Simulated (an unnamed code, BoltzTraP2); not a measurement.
# RbHoSe2: band edges, effective masses and transport, part 2 of 4

Aim: where do the bands of RbHoSe2 have their extrema, how heavy are electrons and holes, and what Seebeck coefficient follows?

unnamed code; DFT PBEsol+U, scalar-relativistic, plane waves, PAW.

So far, gap on the ground-state mesh (eV): step 2 (a first look on a coarse mesh) 1.55.

In doubt: a part-filled 4f shell, where there is one, can sit in one of many states, so energies may not be the lowest and differences between runs may mislead; derivatives with an open 4f shell can jump between states (steps 3, 4), which bears on forces and vibrations.

### 3. Relaxing the structure

Band edges move by tens of meV for each per cent of volume, so cell and ions are relaxed before anything is read from the bands.

File input.yaml:

```yaml
crystal:
  lattice:
    - [2.09345, 1.208654, 7.884]
    - [-2.09345, 1.208654, 7.884]
    - [0.0, -2.417308, 7.884]
  atoms:
    - { symbol: Rb, position: [1.0, 0.0, 0.0] }
    - { symbol: Ho, position: [0.5, 0.5, 0.5], spin: 4.4 }
    - { symbol: Se, position: [0.23239, 0.23239, 0.23239] }
    - { symbol: Se, position: [0.76761, 0.76761, 0.76761] }
kpoints:
  mp_grid: { grid: [9, 9, 9] }
hamiltonian:
  xc: pbesol
  hubbard: { sites: [{ species: Ho, l: f, u_eff: 6.0 }] }
scf:
  occupations: { method: gaussian, width: 0.02 }
output:
  forces: true
  stress: true
  eigenvalues: true
  populations: true
magnetization:
  spin_polarized: true
relax:
  adjacent_minimum: "off"
  f_tol: 0.005
  max_steps: 80
  cell: { stress_tol: 0.05 }
```

Run with:

```sh
$ dft run input.yaml --threads 2 --pin off --max-ram 5120MiB --backend cpu --events-out ev --progress --plain --runs-dir out
```

Numbers of over 12 decimals in the logs are rounded to 6 here.

What it wrote:

```text
Warning: this run starts from the given moments with a Hubbard term on the open 4f shell of Ho (site 1, from 0). Moments do not say which orbitals of that shell are filled, and this run does not search for that, so it can stay in a state far above the lowest one. Run a single point of this input first, which does where it tells open_shell_order_search, and continue from it (checkpoint.read)
[...]
Crystal: 4 atoms, lattice volume = 119.691 Å³
Basis set: ecut = 420 eV, 2289 PW (Γ), FFT grids on a1−a3, a2−a3, a3, exchange–correlation on 60×60×120 points (8 copies of the dense FFT grid, shifted against one another)
Bands: 40, of which v1, the nominal top of the filled ones, is band 31 counted from 1 (30 counted from 0)
Symmetry: 12 space group operations
[...]
k-points: 85 of 729
[...]
Starting moments: Σ|m| = 4.4 μB on 1 of 4 sites
[...]
SCF iter   1: F=—  HF=-25285.763488 eV  |F-HF|=—  |Δ(HF+E_count)|=         —  Δρ=3.03e-1 (↑7.23e-2 ↓3.03e-1)  dr2=1.91e2  dr2_m=1.68e1  M=0.306 μB ∫|m|=0.333 μB  β_m=0.30  ethr=3.10e-3  ⟨swp⟩=7.7  Hψ=27370  notcnv=0
[...]
SCF iter  42: F=-25279.331931 eV  HF=-25279.331931 eV  |F-HF|=2.62e-10  |Δ(HF+E_count)|=   2.50e-8  Δρ=3.19e-7 (↑2.24e-7 ↓3.19e-7)  dr2=1.12e-9  dr2_m=1.21e-11  M=4.000 μB ∫|m|=4.089 μB  ethr=3.08e-12  ⟨swp⟩=2.0  Hψ=22003  notcnv=0
SCF 1 converged in 42 iterations: F = -25279.331931 eV  dr2 = 1.12e-9
[...]
relax step   1: F+E_penalty+E_count = -25279.33193145 eV  Δ(F+E_penalty+E_count) = +0.000e0 eV  max|allowed force component| = 1.526e-1 eV/Å  Δτ_max = 0.0000 Å  P = -1.050 GPa  Ω = 119.691 Å³  (42 SCF iters, dr2 threshold 1.00e-7 eV, accepted)
Crystal: 4 atoms, lattice volume = 116.576 Å³
Basis set: ecut = 420 eV, 2253 PW (Γ), FFT grids on a1−a3, a2−a3, a3, exchange–correlation on 60×60×120 points (8 copies of the dense FFT grid, shifted against one another)
[...]
Starting moments: Σ|m| = 4.4 μB on 1 of 4 sites; this step starts from the density that it was given
[...]
iter 1 solved again at ethr=1.67e-5 eV; its pass at ethr=3.10e-3 eV (dr2=1.03e-2 eV) is discarded
SCF iter   1: F=—  HF=-25279.336850 eV  |F-HF|=—  |Δ(HF+E_count)|=         —  Δρ=2.15e-3 (↑1.88e-3 ↓2.15e-3)  dr2=1.03e-2  dr2_m=1.37e-3  M=4.000 μB ∫|m|=4.090 μB  β_m=0.30  ethr=1.67e-5  ⟨swp⟩=2.3  Hψ=37159  notcnv=0
[...]
spin=Collinear: Resta preconditioning applied to the charge; magnetization (m = ρ↑ − ρ↓) channel mixes plain (no charge-response kernel on spin).
SCF iter   2: F=—  HF=-25279.334730 eV  |F-HF|=—  |Δ(HF+E_count)|=   2.12e-3  Δρ=1.50e-3 (↑1.29e-3 ↓1.50e-3)  dr2=4.60e-3  dr2_m=7.35e-4  M=4.000 μB ∫|m|=4.088 μB  β_m=0.61  ethr=1.66e-5  ⟨swp⟩=2.0  Hψ=7935  notcnv=0
[...]
SCF iter   7: F=-25279.333437 eV  HF=-25279.333437 eV  |F-HF|=1.82e-7  |Δ(HF+E_count)|=   1.19e-6  Δρ=5.93e-6 (↑5.11e-6 ↓5.93e-6)  dr2=1.82e-7  dr2_m=3.86e-9  M=4.000 μB ∫|m|=4.084 μB  ethr=6.45e-10  ⟨swp⟩=7.0  Hψ=32579  notcnv=0
SCF 2 converged in 7 iterations: F = -25279.333437 eV  dr2 = 1.82e-7
relax step   2: F+E_penalty+E_count = -25279.33343743 eV  Δ(F+E_penalty+E_count) = -1.506e-3 eV  max|allowed force component| = 2.427e-1 eV/Å  Δτ_max = 0.0350 Å  P = +0.666 GPa  Ω = 116.576 Å³  energy of the carried Pulay correction = +2.539e-4 eV  (7 SCF iters, dr2 threshold 4.00e-7 eV, accepted)
Crystal: 4 atoms, lattice volume = 117.127 Å³
Basis set: ecut = 420 eV, 2259 PW (Γ), FFT grids on a1−a3, a2−a3, a3, exchange–correlation on 60×60×120 points (8 copies of the dense FFT grid, shifted against one another)
[...]
SCF iter   6: F=-25279.341492 eV  HF=-25279.341492 eV  |F-HF|=9.91e-8  |Δ(HF+E_count)|=   1.33e-8  Δρ=4.87e-6 (↑4.87e-6 ↓4.87e-6)  dr2=1.22e-7  dr2_m=1.56e-9  M=4.000 μB ∫|m|=4.088 μB  ethr=6.45e-10  ⟨swp⟩=6.8  Hψ=33359  notcnv=0
SCF 3 converged in 6 iterations: F = -25279.341492 eV  dr2 = 1.22e-7
relax step   3: F+E_penalty+E_count = -25279.34149229 eV  Δ(F+E_penalty+E_count) = -8.055e-3 eV  max|allowed force component| = 1.407e-2 eV/Å  Δτ_max = 0.0300 Å  P = +0.012 GPa  Ω = 117.127 Å³  energy of the carried Pulay correction = +2.084e-4 eV  (6 SCF iters, dr2 threshold 4.00e-7 eV, accepted)
[...]
relax step   4: F+E_penalty+E_count = -25279.34152448 eV  Δ(F+E_penalty+E_count) = -3.219e-5 eV  max|allowed force component| = 1.945e-4 eV/Å  Δτ_max = 0.0023 Å  P = +0.005 GPa  Ω = 117.220 Å³  energy of the carried Pulay correction = +2.009e-4 eV  (6 SCF iters, dr2 threshold 1.24e-8 eV, accepted)
[...]
SCF iter   1: F=—  HF=-25279.341333 eV  |F-HF|=—  |Δ(HF+E_count)|=         —  Δρ=6.99e-6 (↑6.99e-6 ↓6.46e-6)  dr2=1.57e-8  dr2_m=2.25e-8  M=4.000 μB ∫|m|=4.088 μB  β_m=0.30  ethr=1.32e-7  ⟨swp⟩=4.0  Hψ=49591  notcnv=0
eigensolver tolerance schedule: the retry pair's looser diagonalisation over-reported the residual by 5211.13 of it (diagonalisation noise at 0.29 of the residual, at the tolerance the schedule requests for it); recorded, not acted on — ethr = c·dr2/N_el stays at c = 1.0e-1
[...]
SCF iter   2: F=—  HF=-25279.341333 eV  |F-HF|=—  |Δ(HF+E_count)|=   1.34e-7  Δρ=4.81e-6 (↑4.81e-6 ↓4.73e-6)  dr2=1.00e-8  dr2_m=1.10e-8  M=4.000 μB ∫|m|=4.088 μB  β_m=0.51  ethr=2.53e-11  ⟨swp⟩=4.0  Hψ=19091  notcnv=0
[...]
SCF iter  11: F=-25279.341333 eV  HF=-25279.341333 eV  |F-HF|=0.00e0  |Δ(HF+E_count)|=   1.16e-9  Δρ=3.38e-8 (↑2.66e-8 ↓3.38e-8)  dr2=6.38e-12  dr2_m=9.36e-14  M=4.000 μB ∫|m|=4.088 μB  ethr=1.00e-12  ⟨swp⟩=5.0  Hψ=26865  notcnv=0
SCF 5 converged in 11 iterations: F = -25279.341333 eV  dr2 = 6.38e-12
relax step   5: F+E_penalty+E_count = -25279.34133278 eV  Δ(F+E_penalty+E_count) = +1.917e-4 eV  max|allowed force component| = 1.636e-4 eV/Å  Δτ_max = 0.0000 Å  P = +0.004 GPa  Ω = 117.220 Å³  stress off target by 9.48e-3 GPa  SCF on the basis re-selected at this cell (its energy is not comparable with the rows above)  (11 SCF iters)
basis re-selected at this cell: Δ(F+E_penalty+E_count) = +1.917e-4 eV, ΔP = -0.001 GPa vs the last step (what re-selecting the basis moved, of the pressure what is left beyond the Pulay correction that the steps carried, after the strain that the cell walked since its last selection, with what the two solves' SCF thresholds leave and, on support functions, any second-order correction that the steps lacked; it is no m [...]
SCF converged after 11 iterations
Magnetization: 4.0000 μB (33.0000 up, 29.0000 down)
Absolute magnetization: 4.0786 μB (∫|ρ↑−ρ↓|, with the PAW one-centre terms)
[...]
Per-site moments (μB) at R_I (Å): [(-0.000943066, 1.394423), (3.996388, 1.175575), (-0.014064, 1.175575), (-0.014064, 1.175575)]
Free energy (F): -25279.341333 eV
[...]
Internal energy: -25279.341333 eV  (E = F + TS)
E sigma→0 (E₀):  -25279.341333 eV
Fermi energy:    8.561886 eV
[...]
--- Forces (eV/Å), atoms counted from 1 ---
  atom   1  Rb    -0.00000000     0.00000000     0.00000000
  atom   2  Ho     0.00000000     0.00000000    -0.00000000
  atom   3  Se     0.00000000     0.00000000    -0.00016365
  atom   4  Se    -0.00000000    -0.00000000     0.00016365
  max |Σ_I F_I| component: 5.78e-19 eV/Å
--- Stress (GPa, compression-positive) ---
        0.001436       0.000000       0.000000
        0.000000       0.001436      -0.000000
        0.000000      -0.000000       0.009478
  P = ⅓ Tr σ = 0.0041 GPa (0.041 kbar)
--- Band table (eV; the first three rows and the last of 170) ---
  k-point 0 ↑: bands = [... 27 lower, 4.3974, 5.9484, 5.9484, 7.4034, 7.7561, 7.7561, 10.3948, 10.6171, ... 5 higher]
  k-point 1 ↑: bands = [... 27 lower, 4.5446, 5.8034, 5.9931, 7.0852, 7.4206, 7.5653, 10.4859, 10.6511, ... 5 higher]
  k-point 2 ↑: bands = [... 27 lower, 4.8534, 5.5246, 6.0942, 6.0993, 7.2008, 7.3089, 10.2011, 11.1745, ... 5 higher]
  k-point 84 ↓: bands = [... 27 lower, 7.1589, 7.4787, 9.4239, 9.4432, 9.4514, 9.4576, 10.7005, 11.2571, ... 5 higher]
Occupation matrices written to <dir>
--- Relaxed structure (4 steps of the walk, 4 accepted, 1 SCFs on fresh bases) ---
  F+E_penalty+E_count = -25279.34133278 eV   max|allowed force component| = 1.636e-4 eV/Å   (the final SCF, on the basis selected at the relaxed cell)
  cell:  # Å, volume = 117.2197 Å³
    - [2.077305, 1.199332, 7.841685]
    - [-2.077305, 1.199332, 7.841685]
    - [0, -2.398665, 7.841685]
  atoms:
    - { symbol: Rb, position: [1.0, 0.0, -5.551115123125783e-17] }
    - { symbol: Ho, position: [0.5, 0.5, 0.5] }
    - { symbol: Se, position: [0.232082, 0.232082, 0.232082] }
    - { symbol: Se, position: [0.767918, 0.767918, 0.767918] }
--- Löwdin populations: 4 sites ---
  site symbol       q [e]    m [muB]
     0     Rb      8.2177    -0.0002
     1     Ho     20.6674     3.9948
     2     Se     16.4737    -0.0119
     3     Se     16.4737    -0.0119
  spilling = 0.002702 (of n_electrons = 62.000000)
```

Elapsed: 73 s, on 2 threads of AMD EPYC 9R45, shared host; peak memory 1.2 GiB; 2.3 min of CPU time.

Step by step:

```tsv
step	energy less that of the first step (eV)	largest force component (eV/Å)	pressure (GPa)	volume (Å³)
1	0.0000	0.1526	-1.05	119.69
2	-0.0015	0.2427	0.67	116.58
3	-0.0096	0.0141	0.01	117.13
4	-0.0096	0.0002	0.00	117.22
5*	-0.0094	0.0002	0.00	117.22
```

Relaxation steps marked * repeat the geometry before them on a plane-wave basis chosen anew for their cell, so energy and pressure can jump there.

The run keeps the 12 symmetry operations that it works with, so distortions that break them were not tested.

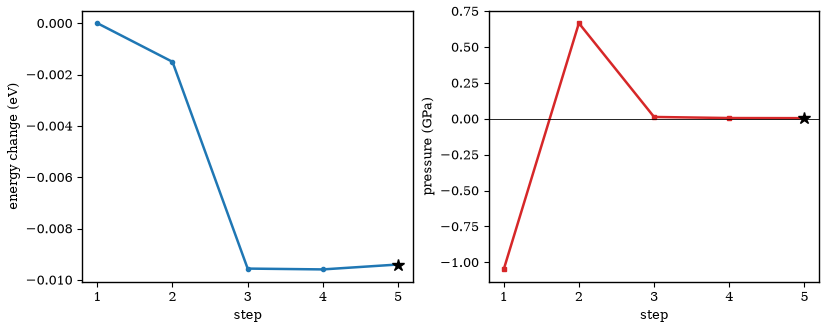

Energy and pressure along the relaxation. Stars mark steps on a basis chosen anew.

```tsv
conventional cell, symmetrised	before	after	change
a (Å)	4.187	4.155	-0.8 %
b (Å)	4.187	4.155	-0.8 %
c (Å)	23.652	23.525	-0.5 %
volume (Å³/atom)	29.92	29.30	-2.1 %
```

Final coordinates:

```xyz
4
Lattice="2.0773 1.1993 7.8417 -2.0773 1.1993 7.8417 0.0000 -2.3987 7.8417" Properties=species:S:1:pos:R:3 pbc="T T T"
Rb    2.0773    1.1993    7.8417
Ho    0.0000    0.0000   11.7625
Se    0.0000    0.0000    5.4597
Se    0.0000    0.0000   18.0653
```

This step gave:

```
free energy                         : -25279.3413 eV
site moments                        : -9.43e-4, 3.996, -0.01406, -0.01406 μB
pressure                            : 0.004117 GPa
energy per atom                     : -6319.8353 eV
volume per atom                     : 29.30 Å³
gap by spin                         : 1.676, 1.646 eV
CBM k                               : 0.1111, 0.4444, -0.2222
gap on the ground-state mesh        : 1.612 eV
direct gap on the ground-state mesh : 1.671 eV
```

The relaxation ends with a largest force component of 1.6e-4 eV/Å and a pressure of 0.00 GPa.

### 4. Tight relaxation

The runs that follow take small differences, which need a base closer to rest than an ordinary relaxation gives.

input.yaml, the sections that differ from step 3:

```yaml
crystal:
  lattice:
    - [2.0773047533, 1.1993324585, 7.8416846561]
    - [-2.0773047533, 1.1993324585, 7.8416846561]
    - [0.0, -2.3986649171, 7.8416846561]
  atoms:
    - { symbol: Rb, position: [1.0, 0.0, 0.0] }
    - { symbol: Ho, position: [0.5, 0.5, 0.5], spin: 4.4 }
    - { symbol: Se, position: [0.232082124, 0.232082124, 0.232082124] }
    - { symbol: Se, position: [0.767917876, 0.767917876, 0.767917876] }
relax:
  adjacent_minimum: "off"
  f_tol: 0.001
  max_steps: 60
  cell: { stress_tol: 0.01 }
# kpoints, hamiltonian, scf, output, magnetization: as in step 3
```

What it wrote:

```text
[...]
Crystal: 4 atoms, lattice volume = 117.220 Å³
Basis set: ecut = 420 eV, 2259 PW (Γ), FFT grids on a1−a3, a2−a3, a3, exchange–correlation on 60×60×120 points (8 copies of the dense FFT grid, shifted against one another)
Bands: 40, of which v1, the nominal top of the filled ones, is band 31 counted from 1 (30 counted from 0)
[...]
- { symbol: Ho, position: [0.5, 0.5, 0.5] }
    - { symbol: Se, position: [0.232082, 0.232082, 0.232082] }
    - { symbol: Se, position: [0.767918, 0.767918, 0.767917876] }
--- Löwdin populations: 4 sites ---
  site symbol       q [e]    m [muB]
     0     Rb      8.2177    -0.0002
     1     Ho     20.6674     3.9948
     2     Se     16.4737    -0.0119
     3     Se     16.4737    -0.0119
  spilling = 0.002702 (of n_electrons = 62.000000)
[key lines of the parts left out:]
SCF converged after 11 iterations
Magnetization: 4.0000 μB (33.0000 up, 29.0000 down)
Free energy (F): -25279.341333 eV
Fermi energy:    8.561887 eV
P = ⅓ Tr σ = 0.0041 GPa (0.041 kbar)
```

The job ended after 46 s (2 threads; peak memory 1.2 GiB; 88 s of CPU time).

Little changed from the start: no atom moved by 0.005 Å and no cell edge by 0.1 %.

This step gave:

* pressure: 0.004116 GPa

### 5. Bands over the whole zone

Transport needs the bands over the whole zone. They are solved at fixed density on 18×18×18 points, with empty bands.

input.yaml, the sections that differ from step 4:

```yaml
kpoints:
  mp_grid: { grid: [9, 9, 9] }
  band_path:
    path:
      - [[0.0, 0.0, 0.0], [0.5, 0.5, 0.5], [0.81773892, 0.18226108, 0.5]]
      - [[0.5, -0.18226108, 0.18226108], [0.5, 0.0, 0.0], [0.0, 0.0, 0.0], [0.34113054, -0.34113054, 0.0]]
      - [[0.65886946, 0.0, 0.34113054], [0.5, 0.0, 0.5], [0.0, 0.0, 0.0]]
    npoints: 8
scf:
  occupations: { method: gaussian, width: 0.01 }
  n_extra_bands: 10
output:
  eigenvalues: true
  populations: true
  boltztrap: { nscf_kmesh: [18, 18, 18] }
checkpoint:
  read: start.run
  write: ck
  compress: false
  write_wavefunctions: false
  write_every: 100000
# crystal, hamiltonian, magnetization: as in step 4
# relax: removed
```

What it wrote:

```text
Warning: checkpoint.read: basis.xc_grid differs: saved 2, current 1 (points along each axis for each point of the dense box; where the key is left out runs that use forces, runs that use the stress, dielectric runs by a finite field, finite-displacement phonons, runs of phonons.displacement_patterns under a GGA or a meta-GGA, phonons by method: dfpt, dielectric runs by the response, runs on support functions, runs on [...]
[...]
Crystal: 4 atoms, lattice volume = 117.220 Å³
Basis set: ecut = 420 eV, 2259 PW (Γ), FFT grids on a1−a3, a2−a3, a3
Bands: 41, of which v1, the nominal top of the filled ones, is band 31 counted from 1 (30 counted from 0)
Symmetry: 12 space group operations
[...]
k-points: 85 of 729
[...]
SCF iter   2: F=-25279.341341 eV  HF=-25279.341341 eV  |F-HF|=6.08e-10  |Δ(HF+E_count)|=   1.77e-9  Δρ=3.42e-7 (↑3.42e-7 ↓2.95e-7)  dr2=4.25e-10  dr2_m=2.65e-12  M=4.000 μB ∫|m|=4.088 μB  ethr=3.59e-12  ⟨swp⟩=7.9  Hψ=35913  notcnv=0
SCF 1 converged in 2 iterations: F = -25279.341341 eV  dr2 = 4.25e-10
[...]
Symmetry: 6 space group operations
k-points: 125 of 729
[...]
SCF iter   7: F=-25279.363119 eV  HF=-25279.363119 eV  |F-HF|=8.87e-9  |Δ(HF+E_count)|=  2.91e-11  Δρ=1.37e-6 (↑1.37e-6 ↓1.12e-6)  dr2=4.91e-9  dr2_m=2.78e-10  M=4.000 μB ∫|m|=4.070 μB  ethr=8.03e-12  ⟨swp⟩=2.0  Hψ=39230  notcnv=0
SCF 2 converged in 7 iterations: F = -25279.363119 eV  dr2 = 4.91e-9
[...]
SCF iter   2: F=-25279.363119 eV  HF=-25279.363119 eV  |F-HF|=7.93e-10  |Δ(HF+E_count)|=   1.94e-9  Δρ=7.66e-7 (↑7.66e-7 ↓5.85e-7)  dr2=8.32e-10  dr2_m=1.47e-10  M=4.000 μB ∫|m|=4.070 μB  ethr=7.92e-12  ⟨swp⟩=5.4  Hψ=29842  notcnv=0
SCF 3 converged in 2 iterations: F = -25279.363119 eV  dr2 = 8.32e-10
Symmetry: 2 space group operations
k-points: 365 of 729
[...]
SCF iter   2: F=-25279.363119 eV  HF=-25279.363119 eV  |F-HF|=2.56e-9  |Δ(HF+E_count)|=   2.01e-9  Δρ=4.19e-7 (↑3.49e-7 ↓4.19e-7)  dr2=2.72e-9  dr2_m=4.73e-12  M=4.000 μB ∫|m|=4.070 μB  ethr=1.34e-12  ⟨swp⟩=2.0  Hψ=115025  notcnv=0
SCF 4 converged in 2 iterations: F = -25279.363119 eV  dr2 = 2.72e-9
[...]
SCF iter   3: F=-25279.363119 eV  HF=-25279.363119 eV  |F-HF|=3.40e-9  |Δ(HF+E_count)|=   3.62e-6  Δρ=6.39e-7 (↑4.78e-7 ↓6.39e-7)  dr2=2.60e-9  dr2_m=1.14e-11  M=4.000 μB ∫|m|=4.070 μB  ethr=1.43e-10  ⟨swp⟩=2.0  Hψ=24484  notcnv=0
an SCF along what the orbitals of the run's state read of its open shells (or to have them read: on a GPU, or by another smearing), with 6 of the crystal's symmetry operations given up (125 k-points in place of 85), reached no lower state that the run goes on to. This is no proof of a minimum
Symmetry: 4 space group operations
k-points: 205 of 729
[...]
SCF iter   3: F=-25279.341334 eV  HF=-25279.341334 eV  |F-HF|=4.47e-9  |Δ(HF+E_count)|=   1.13e-7  Δρ=2.70e-6 (↑1.97e-6 ↓2.70e-6)  dr2=2.52e-8  dr2_m=8.85e-10  M=4.000 μB ∫|m|=4.088 μB  ethr=1.61e-10  ⟨swp⟩=2.3  Hψ=55221  notcnv=0
SCF 5 converged in 3 iterations: F = -25279.341334 eV  dr2 = 2.52e-8
an SCF from an earlier converged SCF that another search, or another magnetic order, replaced, along what its orbitals showed of its open shells (or to have them read), with 8 of the crystal's symmetry operations given up (205 k-points in place of 85), reached no lower state that the run goes on to. This is no proof of a minimum
NSCF: frozen V_eff on 59 k-points
[...]
SCF converged after 2 iterations
Stability not told: the SCF's own minimisation came to no verdict on its close; the lowest value that the minimisation read is 2.2e-3 (residual 4.5e-5): no lower mode is shown, and none is ruled out
Magnetization: 4.0000 μB (33.0000 up, 29.0000 down)
Absolute magnetization: 4.0619 μB (∫|ρ↑−ρ↓|, with the PAW one-centre terms)
[...]
Per-site moments (μB) at R_I (Å): [(-0.0006302, 1.394423), (3.986675, 1.175575), (-0.011593, 1.175575), (-0.011593, 1.175575)]
Free energy (F): -25279.363119 eV
[...]
Internal energy: -25279.363119 eV  (E = F + TS)
E sigma→0 (E₀):  -25279.363119 eV
Fermi energy:    8.553003 eV
[...]
--- Band table (eV; the first three rows and the last of 250) ---
  k-point 0 ↑: bands = [... 27 lower, 4.3957, 5.9504, 5.9504, 7.3978, 7.7489, 7.7489, 10.3933, 10.6379, ... 6 higher]
  k-point 1 ↑: bands = [... 27 lower, 4.5429, 5.8047, 5.9951, 7.0804, 7.4156, 7.5593, 10.5025, 10.6531, ... 6 higher]
  k-point 2 ↑: bands = [... 27 lower, 4.8514, 5.5248, 6.0960, 6.0978, 7.1968, 7.3051, 10.2156, 11.1769, ... 6 higher]
  k-point 124 ↓: bands = [... 27 lower, 7.0918, 7.3915, 9.4254, 9.4829, 9.5126, 9.5953, 10.7229, 11.2782, ... 6 higher]
Occupation matrices written to <dir>
--- Löwdin populations: 4 sites ---
  site symbol       q [e]    m [muB]
     0     Rb      8.2176     0.0000
     1     Ho     20.6733     3.9834
     2     Se     16.4715    -0.0062
     3     Se     16.4715    -0.0062
  spilling = 0.002680 (of n_electrons = 62.000000)
```

Run time: 4.8 min. Hardware: 2 threads; peak memory 3.8 GiB.

Numbers from this step:

```
free energy                         : -25279.3631 eV
absolute magnetization              : 4.062 μB
site moments                        : -6.30e-4, 3.987, -0.01159, -0.01159 μB
energy per atom                     : -6319.8408 eV
gap by spin                         : 1.692, 1.743 eV
gap on the ground-state mesh        : 1.608 eV
direct gap on the ground-state mesh : 1.756 eV
```

Electronic bands along the path, in eV, zero at the Fermi level of the run; # counts the bands kept:

```tsv
point	up #4	up #5	up #6	up #7	down #5	down #7	down #8	down #9
Γ	-1.16	-0.80	-0.80	1.84	-0.94	0.96	1.00	1.00
T	-2.11	-0.93	-0.93	2.13	-1.05	0.87	0.99	0.99
H2	-2.27	-2.26	-2.22	2.26	-2.21	0.81	0.85	0.85
jump to H0	-2.27	-2.26	-2.22	2.26	-2.21	0.81	0.85	0.85
L	-2.35	-2.16	-1.76	1.28	-2.16	0.80	0.85	0.90
Γ	-1.16	-0.80	-0.80	1.84	-0.94	0.96	1.00	1.00
S0	-2.28	-2.28	-2.19	2.28	-2.24	0.81	0.85	0.85
jump to S2	-2.28	-2.28	-2.19	2.28	-2.24	0.81	0.85	0.85
F	-2.47	-1.70	-1.63	0.86	-1.72	0.81	0.85	0.91
Γ	-1.16	-0.80	-0.80	1.84	-0.94	0.96	1.00	1.00
```

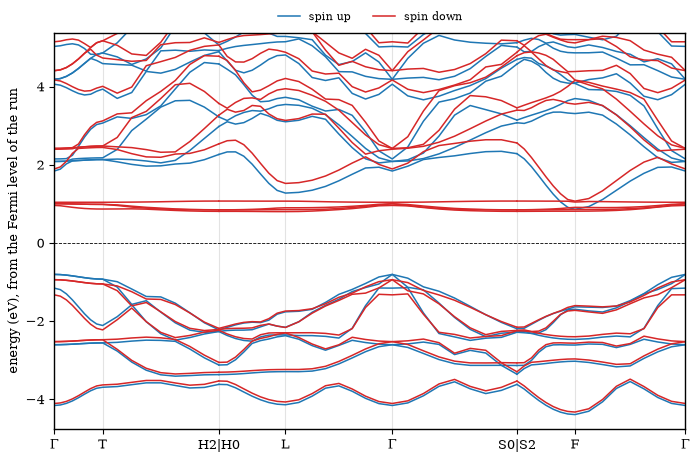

Electronic bands along the path; the two colours are the two spins.

No band crosses the Fermi level on this path.

(Part 2 of 4 ends here.)

[Launcher and loader lines and one remark on files are left out of these logs.]

[Logs are printed without paths, hosts, clocks, repeated set-up lines and the standing remarks that a program may print on its own settings, such as how far it seeks lower states.]

[Hosts, paths, dates, database ids (printed as entryN), source tags and the programs' standing remarks are cut or masked in the printed files.]
